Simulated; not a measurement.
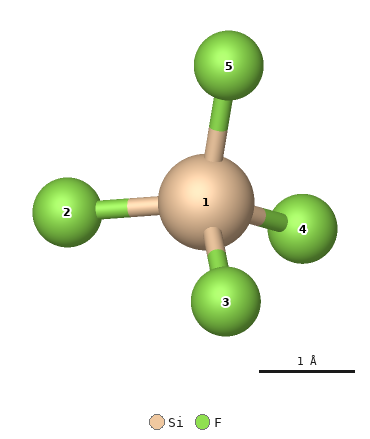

*The starting structure (ball-and-stick view, seen at a tilt; atoms are numbered from 1 in the order of the input).*

Bond lengths as drawn: F–Si 1.56 Å.

**SiF4: geometry relaxation**

SiF4, computed with RKS PBE0-D4/def2-TZVP.

Figures and captions count atoms from 1; the log counts them from 0 in places.

### Output
```
Functional definition: PBE0
  name "PBE0"
  cite "Adamo & Barone, J. Chem. Phys. 110, 6158 (1999) doi:10.1063/1.478522"
  cite "Perdew, Burke & Ernzerhof, Phys. Rev. Lett. 77, 3865 (1996) doi:10.1103/PhysRevLett.77.3865"
  parent pbe
  parameter a = 0.25
  parameter kappa = 0.804
  parameter beta = 0.06672455060314922
  exchange = (1 - a)*pbe_x(kappa = kappa, mu = beta*pi^2/3) + a*exact_x
  correlation = pbe_c(beta = beta)
892 factors; their error is unknown
mean field evaluation 1: about -18740.0147 eV, gradient 5.7e1 eV
mean field evaluation 2: about -18736.0518 eV, gradient 8.0e1 eV
mean field evaluation 4: about -18744.1243 eV, gradient 4.3e-1 eV
mean field evaluation 8: about -18744.1994 eV, gradient 4.7e-3 eV
mean field -18744.19940309 eV, -688.8366227889 hartree, gradient 2.2e-5 eV, S^2 0.000000; 0 other end points of the search recorded, 0 dependent functions left out
the calculation of the forces begins
reference -18744.19942187 eV, -688.8366234792 hartree; 25, 25 occupied and 136, 136 virtual orbitals, 892 factors
relax step   1: F+E_penalty+E_count = -18744.27054074 eV  Δ(F+E_penalty+E_count) = +0.000e0 eV  max|allowed force component| = 2.759e-2 eV/Å  Δτ_max = 0.0000 Å  (22 SCF iters, accepted)
these checks for a lower state are left out or cut short: starts, cluster_reference, orbital_swaps, neighbouring_geometries, increment
892 factors; their error is unknown
mean field evaluation 16: about -18744.1994 eV, gradient 2.2e-5 eV
mean field -18744.19942898 eV, -688.8366237402 hartree, gradient 5.7e-5 eV, S^2 0.000000; 0 other end points of the search recorded, 0 dependent functions left out
the calculation of the forces begins
reference -18744.19944776 eV, -688.8366244304 hartree; 25, 25 occupied and 136, 136 virtual orbitals, 892 factors
relax step   2: F+E_penalty+E_count = -18744.27056674 eV  Δ(F+E_penalty+E_count) = -2.599e-5 eV  max|allowed force component| = 2.037e-2 eV/Å  Δτ_max = 0.0006 Å  (17 SCF iters, accepted)
these checks for a lower state are left out or cut short: starts, cluster_reference, orbital_swaps, neighbouring_geometries, increment
892 factors; their error is unknown
mean field -18744.19946462 eV, -688.8366250500 hartree, gradient 7.8e-6 eV, S^2 0.000000; 0 other end points of the search recorded, 0 dependent functions left out
the calculation of the forces begins
reference -18744.19948340 eV, -688.8366257403 hartree; 25, 25 occupied and 136, 136 virtual orbitals, 892 factors
relax step   3: F+E_penalty+E_count = -18744.27060252 eV  Δ(F+E_penalty+E_count) = -3.578e-5 eV  max|allowed force component| = 1.928e-4 eV/Å  Δτ_max = 0.0021 Å  (21 SCF iters, accepted)
892 factors; their error is unknown
mean field evaluation 32: about -18744.1995 eV, gradient 1.3e-2 eV
```

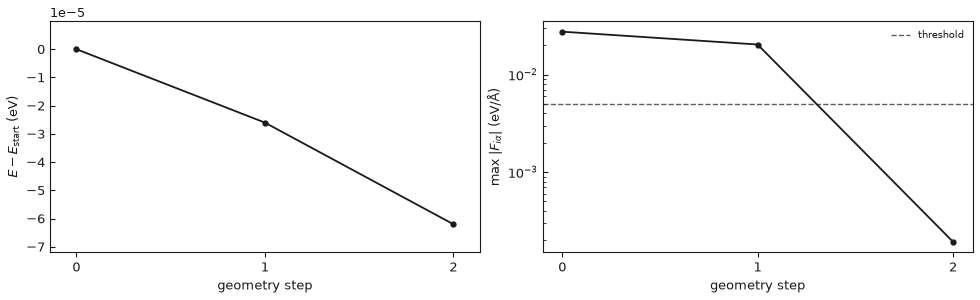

*Progress of the relaxation, step by step (the first geometry is step 0 here and step 1 in the log).*

Over 2 geometry steps the energy falls by next to nothing (0.0 eV). The largest force component goes from 0.028 to 0.00019 eV/Å. The atoms keep their places after the best rigid fit (all moves are under 0.005 Å).

```
mean field -18744.19946462 eV, -688.8366250500 hartree, gradient 8.2e-6 eV, S^2 0.000000; 1 other end points of the search recorded, 0 dependent functions left out
the calculation of the forces begins
reference -18744.19948340 eV, -688.8366257403 hartree; 25, 25 occupied and 136, 136 virtual orbitals, 892 factors
Total energy: -18744.27062130 eV, -688.8392400100 hartree
Atom 0 at    -0.820213     0.923773    -1.698133 Å, force    -0.000017     0.000058    -0.000094 eV/Å
Atom 1 at     0.689948     1.039458    -1.317113 Å, force    -0.000081    -0.000122     0.000158 eV/Å
Atom 2 at    -0.953366     0.243123    -3.097465 Å, force    -0.000058     0.000074    -0.000030 eV/Å
Atom 3 at    -1.562813     0.062594    -0.627590 Å, force     0.000193     0.000008     0.000057 eV/Å
Atom 4 at    -1.454629     2.349932    -1.750391 Å, force    -0.000037    -0.000018    -0.000091 eV/Å
Dipole moment:     0.000003    -0.000007     0.000012 e Å
```

### Trajectory as extended XYZ (Å, eV, eV/Å), 3 frames, from step=1 to step=3
```
5
Properties=species:S:1:pos:R:3:forces:R:3 step=1 energy=-18744.27054
Si   -0.8201    0.9232   -1.6972    0.0072   0.0198  -0.0276
F     0.6908    1.0410   -1.3191   -0.0117  -0.0111   0.0127
F    -0.9526    0.2426   -3.0967   -0.0025  -0.0007   0.0016
F    -1.5652    0.0625   -0.6283    0.0093  -0.0061   0.0127
F    -1.4540    2.3497   -1.7494   -0.0023  -0.0020   0.0006
5
Properties=species:S:1:pos:R:3:forces:R:3 step=2 energy=-18744.27057
Si   -0.8201    0.9233   -1.6975    0.0038   0.0143  -0.0204
F     0.6906    1.0406   -1.3187   -0.0070  -0.0082   0.0101
F    -0.9527    0.2425   -3.0969   -0.0023   0.0006   0.0013
F    -1.5646    0.0626   -0.6282    0.0071  -0.0045   0.0095
F    -1.4541    2.3498   -1.7495   -0.0016  -0.0022  -0.0006
5
Properties=species:S:1:pos:R:3:forces:R:3 step=3 energy=-18744.27060
Si   -0.8202    0.9238   -1.6981    0.0000   0.0001  -0.0001
F     0.6899    1.0395   -1.3171   -0.0001  -0.0001   0.0002
F    -0.9534    0.2431   -3.0975   -0.0001   0.0001   0.0000
F    -1.5628    0.0626   -0.6276    0.0002   0.0000   0.0001
F    -1.4546    2.3499   -1.7504    0.0000   0.0000  -0.0001
```

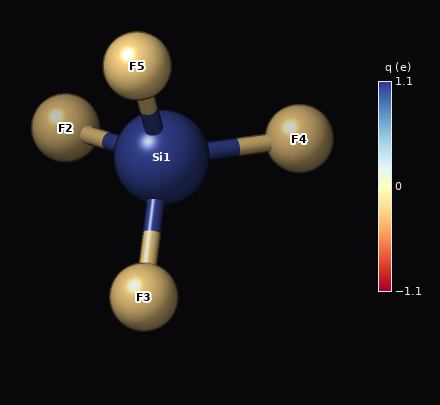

*Mulliken charges, as the colour of each atom (ball-and-stick view, seen at a tilt; atoms are numbered from 1 in the order of the input; Mulliken charges depend strongly on the basis).*

By element: Si +1.04 and F −0.26 e.

The run was set up as follows.

### The input
```yaml
crystal:
  periodic: [false, false, false]
  atoms:
    - {symbol: Si, position_ang: [-0.820117, 0.923157, -1.697165]}
    - {symbol: F, position_ang: [0.690822, 1.040966, -1.319124]}
    - {symbol: F, position_ang: [-0.952642, 0.242558, -3.096688]}
    - {symbol: F, position_ang: [-1.565163, 0.062525, -0.628327]}
    - {symbol: F, position_ang: [-1.453973, 2.349674, -1.749388]}
basis:
  gaussian: {orbitals: def2-TZVP}
hamiltonian: {xc: pbe0, dispersion: d4}
relax: {f_tol: 0.005, max_steps: 200}
```

Launch command:
```bash
dft run in.yaml --threads 8 --pin off --events-out ev --progress --plain --max-ram 19148MiB
```

### Key numbers

| quantity | value |
| --- | --- |
| outcome | converged |
| total energy | −18744.2706 eV |
| mean-field energy | −18744.1995 eV |
| dispersion energy | −0.0711 eV |
| SCF solution under orbital rotations | stable |
| largest force (length of the vector) at the end | under 0.001 eV/Å |
| dipole moment | 0.00 D |
| hardware | 8 threads of Intel Xeon @ 2.50GHz, 180 GiB of memory available, shared host |
| wall time | 7 s (CPU time 39 s) |
| peak memory | 0.55 GiB |
